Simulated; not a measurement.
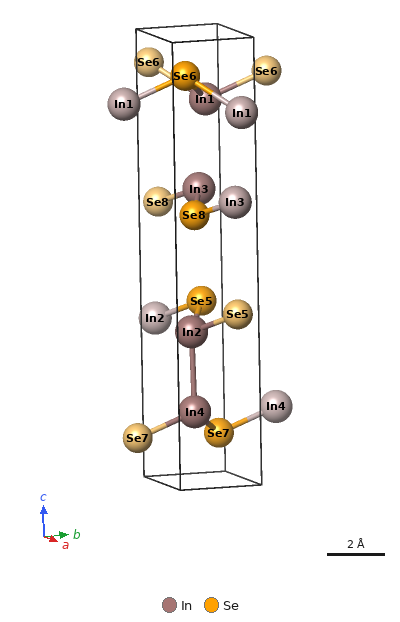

**Figure 1.** The structure (ball-and-stick view of the cell of the calculation, set on other vectors, seen slightly off an axis; neighbours outside the cell are drawn fainter; atoms are numbered from 1 in the order of the input). An atom can appear more than once, as a periodic image.

Run report: InSe, single-point calculation

InSe (8 atoms in the cell), computed with DFT PBE, scalar-relativistic, plane waves, PAW, no spin polarisation.

The structure derives from an entry of the Crystallography Open Database. It belongs to a series of runs on one base structure; here: all atoms moved at random (sigma 0.15 A a component), cell strained at random (sigma 0.05). Figures and captions count atoms from 1; the log counts them from 0 in places.

Log:
```
Engine: dft, x86_64-unknown-linux-gnu
Pseudopotentials: kind: paw
Pseudopotential: In, paw, valence charge 13, recommended cutoff 420 eV (normal), In.paw
Pseudopotential: Se, paw, valence charge 16, recommended cutoff 420 eV (normal), Se.paw
Functional definition: PBE
  parameter kappa = 0.804
  parameter beta = 0.06672455060314922
  exchange = pbe_x(kappa = kappa, mu = beta*pi^2/3)
  correlation = pbe_c(beta = beta)
Crystal: 8 atoms, lattice volume = 214.069 Å³
Basis set: ecut = 420 eV, 4187 PW (Γ), exchange–correlation on 54×50×216 points (8 copies of the dense FFT grid, shifted against one another)
Bands: 70, of which v1, the nominal top of the filled ones, is band 58 counted from 1 (57 counted from 0)
Symmetry: 1 space group operations
Space group: P1 (ITA 1), of the structure as read, at distance tolerance 6.0e-5 Å
k-points: 292 of 576 (time reversal used)
Non-local potential: In, projectors of the file, l = 0: 2, l = 1: 2, l = 2: 2, l = 3: 2
Non-local potential: Se, projectors of the file, l = 0: 2, l = 1: 2, l = 2: 3, l = 3: 1
PAW form: soft (Blöchl's): semilocal exchange-correlation on the pseudo side does not see the compensation charge
PAW one-centre angular grid: In, 590 points (default); XC on 64 Gauss nodes
PAW one-centre angular grid: Se, 590 points (default); XC on 64 Gauss nodes
Initial density: superposition of atomic densities (neutral atoms: chi_scale 0, normalization atom), corrected by the library's trained network
Initial wavefunctions: pseudopotential atomic-orbital guess
Functional: x = pbe(κ = 0.804, μ = 0.2195149727645171), c = pbe(β = 0.06672455060314922)
SCF iter   1: F=—  HF=-44264.228832 eV  |F-HF|=—  |Δ(HF+E_count)|=         —  Δρ=2.51e-3  dr2=7.99e-2  ethr=1.77e-3  ⟨swp⟩=6.9  Hψ=84140  notcnv=0  defer=1
preconditioner: auto → LDOS  [metal: Δε(μ)=0.010 eV  Ē_g=14.747 eV  σ=0.150 eV  W_gap=0.04  n_scr=60 (ndim 8)  ℏωp=22.1 eV  f_vac=0.088  D(μ)=0.54/eV (n_scr^D=2)  β→1.0]
SCF iter   2: F=—  HF=-44264.269759 eV  |F-HF|=—  |Δ(HF+E_count)|=   4.09e-2  Δρ=4.42e-3  dr2=2.84e-1  ethr=6.89e-5  ⟨swp⟩=2.1  Hψ=36454  notcnv=0  defer=1823
SCF iter   3: F=—  HF=-44264.216715 eV  |F-HF|=—  |Δ(HF+E_count)|=   5.30e-2  Δρ=6.75e-4  dr2=4.69e-3  ethr=6.89e-5  ⟨swp⟩=2.0  Hψ=31398  notcnv=0  defer=1823
SCF iter   4: F=—  HF=-44264.215769 eV  |F-HF|=—  |Δ(HF+E_count)|=   9.46e-4  Δρ=2.07e-4  dr2=2.65e-4  ethr=4.05e-6  ⟨swp⟩=2.0  Hψ=30027  notcnv=0  defer=1225
SCF iter   5: F=—  HF=-44264.215714 eV  |F-HF|=—  |Δ(HF+E_count)|=   5.47e-5  Δρ=5.77e-5  dr2=3.27e-5  ethr=2.28e-7  ⟨swp⟩=2.0  Hψ=29735  notcnv=0  defer=1225
SCF iter   6: F=—  HF=-44264.215700 eV  |F-HF|=—  |Δ(HF+E_count)|=   1.41e-5  Δρ=1.85e-5  dr2=3.36e-6  ethr=2.82e-8  ⟨swp⟩=2.0  Hψ=29930  notcnv=0  defer=439
SCF iter   7: F=—  HF=-44264.215700 eV  |F-HF|=—  |Δ(HF+E_count)|=   6.43e-8  Δρ=7.32e-6  dr2=1.49e-7  ethr=2.90e-9  ⟨swp⟩=2.0  Hψ=21767  notcnv=0  defer=439
SCF iter   8: F=-44264.215700 eV  HF=-44264.215700 eV  |F-HF|=6.21e-9  |Δ(HF+E_count)|=   9.37e-8  Δρ=2.59e-6  dr2=2.60e-8  ethr=8.62e-11  ⟨swp⟩=14.0  Hψ=142901  notcnv=0
SCF 1 converged in 8 iterations: F = -44264.215700 eV  dr2 = 2.60e-8
  greatest PAW one-centre occupation: 1.000 electrons in one spin orbital (limit 2), on the Se atom at site 7 (counted from 0), in its partial waves of l = 2
SCF converged after 8 iterations
Free energy (F): -44264.215700 eV
Harris-Foulkes:  -44264.215700 eV  (|F-HF|=6.21e-9)
Internal energy: -44264.209764 eV  (E = F + TS)
E sigma→0 (E₀):  -44264.212732 eV
Entropy (-TS):   -0.005936 eV (-0.742 meV/atom)
Fermi energy:    8.977847 eV
--- Per-component energies (eV) ---
  E_band       = -1735.329357
  E_kinetic    = 1475.574171
  E_local      = -16088.798442  (includes V_loc(G=0)·N_el)
  E_nonlocal   = -916.048731
  E_hartree    = 7463.997450
  E_xc         = -1290.150339
  E_vxc        = -805.675594  (∫ρ·V_xc dr)
  E_paw        = -24260.512092  (= ΣΔE_a)
  E_vpaw       = -328.372165  (= ΣTr[D̂ρ^β])
  E_aug_tail   = -0.002245  (compensation charges beyond the density's cutoff)
  E_ewald      = -10648.269537
  E_smearing   = -0.005936  (= −TS)
  E_closure    = 0.000000  (closes the sum)
  Σ components = -44264.215700   (vs F -44264.215700, Δ=0.00e0)
--- Forces (eV/Å), atoms counted from 1 ---
  atom   1  In     0.75702000     0.95795632     2.80148474
  atom   2  In     4.38014424     0.03449858     4.58966289
  atom   3  In    -5.48074762    -3.22938745    -7.00540652
  atom   4  In     1.87806689    -2.70326578    -4.04758616
  atom   5  Se    -4.74761809    -0.29335221    -4.51386361
  atom   6  Se    -0.76094509    -1.15416694    -1.80753709
  atom   7  Se    -1.62070634     3.00950444     3.95318786
  atom   8  Se     5.59480006     3.37819818     6.03001128
  max |Σ_I F_I| component: 4.66e-5 eV/Å
--- Stress (GPa, compression-positive) ---
       28.607463     -11.335694       6.412047
      -11.335694      30.310291       5.373776
        6.412047       5.373775       9.977808
  P = ⅓ Tr σ = 22.9652 GPa (229.652 kbar)
--- Band table (eV; the first three rows and the last of 292) ---
  k-point 0: bands = ["-39.8468", "-39.8396", "-39.7417", "-39.6664", "-39.6543", "-39.4892", "-39.4799", "-39.3939", "-39.3736", "-39.3514", "-39.2581", "-39.2412", "-39.1951", "-39.1176", "-39.1132", "-38.8855", "-38.8733", "-38.8486", "-38.7971", "-38.7950", "-8.6245", "-7.5337", "-7.4984", "-7.3532", "-6.9035", "-6.8846", "-6.8287", "-6.7833", "-6.7064", "-6.5898", "-6.4665", "-6.4352", "-6.3336", "-6.3086", "-6.2481", "-6.1903", "-5.9278", "-5.8671", "-5.7302", "-5.7196", "-5.5231", "-5.3432", "-5.1035", "-4.8015", "2.4212", "3.1685", "4.1816", "5.2665", "5.6549", "5.7428", "6.2490", "6.3241", "6.4716", "6.5751", "7.3538", "7.5157", "7.8525", "8.7514", "8.8598", "9.6251", "10.1803", "10.6609", "11.9590", "12.1106", "12.6971", "13.5330", "14.0577", "14.4562", "14.5725", "14.9497"]
  k-point 1: bands = ["-39.8468", "-39.8396", "-39.7417", "-39.6664", "-39.6543", "-39.4892", "-39.4799", "-39.3939", "-39.3736", "-39.3514", "-39.2581", "-39.2412", "-39.1951", "-39.1176", "-39.1132", "-38.8855", "-38.8733", "-38.8486", "-38.7971", "-38.7950", "-8.6245", "-7.5337", "-7.4984", "-7.3532", "-6.9035", "-6.8846", "-6.8287", "-6.7833", "-6.7064", "-6.5898", "-6.4665", "-6.4352", "-6.3336", "-6.3086", "-6.2481", "-6.1903", "-5.9278", "-5.8671", "-5.7302", "-5.7196", "-5.5190", "-5.3532", "-5.0942", "-4.8047", "2.4552", "3.0684", "4.3601", "5.1143", "5.6549", "5.7408", "6.2515", "6.3236", "6.4711", "6.5668", "7.3913", "7.6369", "7.8568", "8.4396", "9.0333", "9.6517", "10.2212", "10.6167", "11.9622", "12.1062", "12.6964", "13.5335", "14.0851", "14.4667", "14.5602", "14.9044"]
  k-point 2: bands = ["-39.8468", "-39.8396", "-39.7417", "-39.6664", "-39.6543", "-39.4892", "-39.4799", "-39.3939", "-39.3736", "-39.3514", "-39.2581", "-39.2412", "-39.1951", "-39.1176", "-39.1132", "-38.8855", "-38.8733", "-38.8486", "-38.7971", "-38.7950", "-8.6245", "-7.5337", "-7.4984", "-7.3532", "-6.9035", "-6.8846", "-6.8287", "-6.7833", "-6.7064", "-6.5898", "-6.4665", "-6.4352", "-6.3336", "-6.3086", "-6.2481", "-6.1903", "-5.9279", "-5.8671", "-5.7302", "-5.7195", "-5.5146", "-5.3632", "-5.0852", "-4.8081", "2.4980", "2.9715", "4.6529", "4.8387", "5.6549", "5.7394", "6.2535", "6.3232", "6.4707", "6.5607", "7.4046", "7.8167", "7.9768", "8.0811", "9.0979", "9.6771", "10.2791", "10.5572", "11.9653", "12.1019", "12.6957", "13.5339", "14.1183", "14.4808", "14.5374", "14.8576"]
  k-point 291: bands = ["-39.8471", "-39.8420", "-39.7421", "-39.6658", "-39.6541", "-39.4896", "-39.4792", "-39.3941", "-39.3734", "-39.3512", "-39.2580", "-39.2416", "-39.1954", "-39.1175", "-39.1129", "-38.8852", "-38.8730", "-38.8487", "-38.7973", "-38.7945", "-8.4667", "-7.7448", "-7.3819", "-7.2143", "-7.0125", "-6.8057", "-6.7425", "-6.5924", "-6.5435", "-6.5326", "-6.4955", "-6.4534", "-6.4332", "-6.3787", "-6.2810", "-6.1214", "-5.8601", "-5.8069", "-5.7034", "-5.6624", "-4.0808", "-3.8141", "-3.6988", "-3.3774", "0.5095", "0.9664", "1.5877", "2.6093", "4.2417", "4.5356", "4.9099", "5.2768", "5.4049", "5.5543", "5.9290", "6.2631", "7.1361", "7.7006", "8.9638", "9.0981", "9.3287", "9.4789", "11.9115", "12.4126", "12.7400", "13.0943", "13.6583", "13.8033", "14.6066", "15.0760"]
```

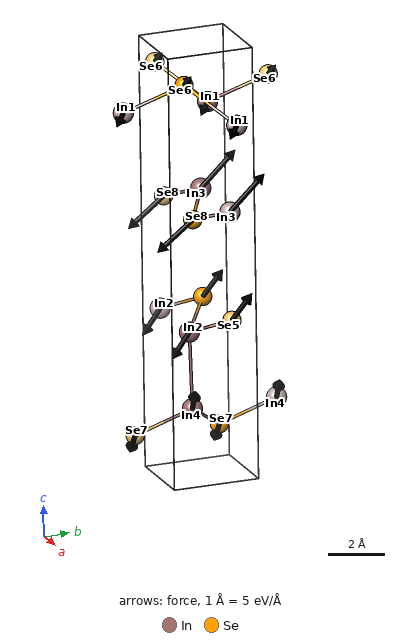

**Figure 2.** Forces on the atoms as black arrows (ball-and-stick view of the cell of the calculation, set on other vectors, seen slightly off an axis; neighbours outside the cell are drawn fainter; atoms are numbered from 1 in the order of the input). The largest act on In3 (9.46 eV/Å); Se8 (8.89 eV/Å); Se5 (6.56 eV/Å); In2 (6.34 eV/Å), among others. The geometry is not a stationary point of this energy.

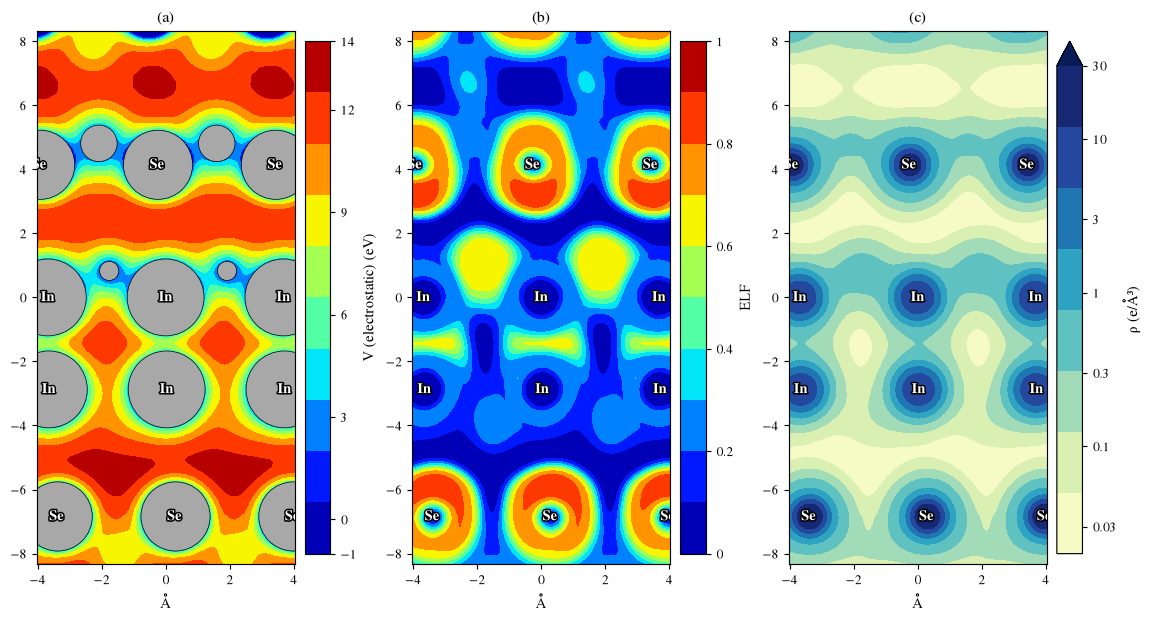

**Figure 3.** (a) electrostatic potential energy of an electron; (b) electron localisation function; (c) valence charge density (pseudo) on the (010) plane of the conventional cell. Grey discs, where drawn, cover atomic cores. The section cuts through In and Se sites. In–In (2.87 Å): ρ is about 0.31 e/Å³ halfway; the ELF peaks at about 0.60 between the atoms. Away from the nuclei the density in this plane falls to 0.02 e/Å³ at its lowest. Outside the cores the potential energy rises away from the atoms and is highest about 2.2 Å from the nearest atoms; outside the discs it spans about 14 eV, and its zero is arbitrary. The fields are those of the smooth PAW valence density.

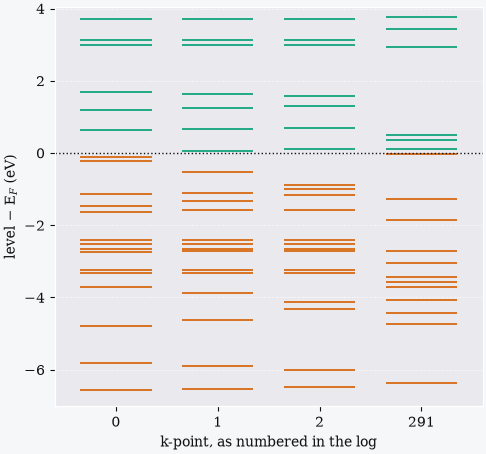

**Figure 4.** Kohn–Sham levels near the Fermi level (dotted) at the few k-points that the log prints; levels within 0.02 eV of each other stand side by side. The system is metallic on the full mesh.

The run was set up as follows.

Input file:
```yaml
crystal:
  lattice:
    - [3.9207399834, 0.335680926, -0.0494566679]
    - [-1.6696617822, 3.2788980578, -0.0936538782]
    - [-0.2067411472, -0.5714232255, 15.9771697697]
  atoms:
    - { symbol: In, position: [0.3038960461, 0.6827605096, 0.1547124151] }
    - { symbol: In, position: [0.6807043119, 0.3303636268, 0.6598753219] }
    - { symbol: In, position: [0.390450033, 0.7117214053, 0.3550705425] }
    - { symbol: In, position: [0.6520790809, 0.3501255038, 0.8394617809] }
    - { symbol: Se, position: [0.3959489663, 0.6825040284, 0.6046255906] }
    - { symbol: Se, position: [0.6945650463, 0.3473915744, 0.0884595549] }
    - { symbol: Se, position: [0.2559568325, 0.5801677816, 0.8980366872] }
    - { symbol: Se, position: [0.626399683, 0.3149655702, 0.3997581069] }
basis:
  ecutwfc: 420
kpoints:
  mp_grid: { grid: [12, 12, 4] }
hamiltonian:
  xc: pbe
scf:
  occupations: { method: gaussian, width: 0.15 }
output:
  forces: true
  stress: true
  eigenvalues: true
  write_density: true
  write_potential: true
  elf: true
  volumetric_format: npy
```

Command:
```bash
dft run input.yaml --threads 2 --pin off --max-ram 5120MiB --backend cpu --events-out ev --progress --plain --runs-dir out
```

Key numbers:

```tsv
quantity	value
outcome	converged
space group (tolerance 0.01 Å)	P1 (1)
electrons treated	116
free energy	−44264.2157 eV
Fermi energy	8.978 eV
gap on the k-point mesh	none (metallic)
pressure	22.97 GPa
largest force (length of the vector)	9.463 eV/Å
hardware	2 threads of Intel Xeon (Granite Rapids), 32 GiB of memory available, shared host
wall time	1.8 min (CPU time 3.6 min)
peak memory	2.7 GiB
```
